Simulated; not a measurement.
# Monolayer HfNBr as photoemission might map it

A single sheet of HfNBr, cut from the crystal (space group Pmmn), with relaxed atoms (a = 3.561 Å and b = 4.098 Å in the plane). On the left, the states along lines of the zone; on the right, cuts at fixed wave vector, each scaled to its own maximum. Computed with r²SCAN (a plane-wave cutoff of 500 eV and 8 × 6 × 1 k-points). Zero is the highest filled state on the path.

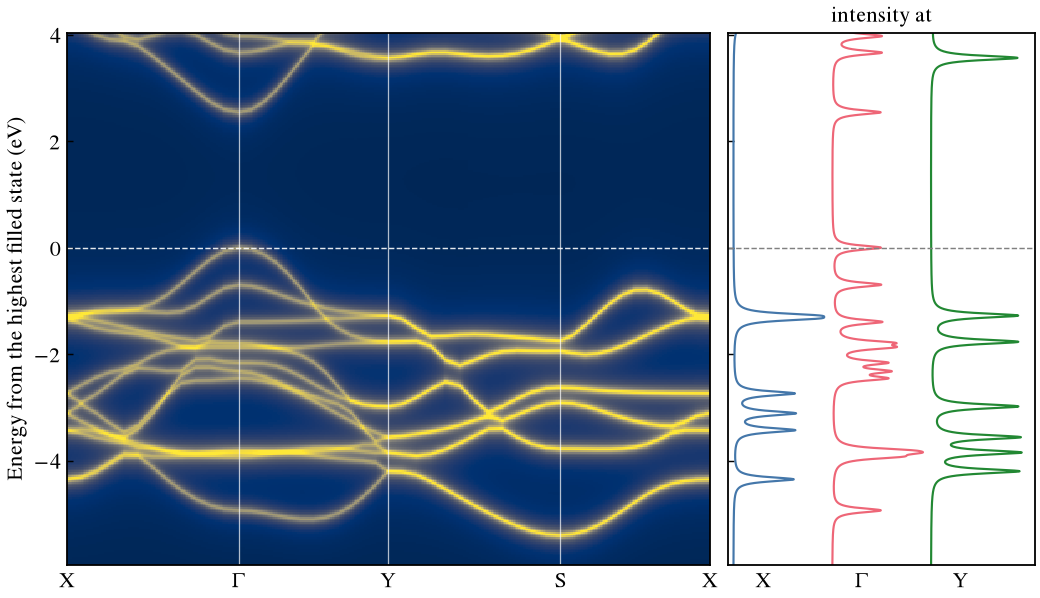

The gap on the path is 2.54 eV and direct, at Γ. The curve at Y has its uppermost filled peaks at −1.28 and −1.77 eV.

For this picture levels are drawn 100 meV wide (full width at half height), and joined by number between the computed points, so a crossing can look like a narrow gap; bright means much weight. The map holds no matrix elements and no lifetime beyond the drawn width, so a measured spectrum would differ in brightness. Photoemission itself sees only the part below zero. Whether HfNBr takes this crystal structure at room conditions isn't tested here. Gaps from this functional are too small as a rule. Spin–orbit coupling is left out; a second run with it takes the gap on the mesh from 2.54 to 2.56 eV.

Run time: 17 s on 4 threads of Intel Xeon Platinum 8488C (Sapphire Rapids), shared host (SCF, states at listed k-points, fields at the nuclei and DOS, r2SCAN, HfBrN, 6 atoms, k-mesh 8×6×1, cutoff 500 eV).
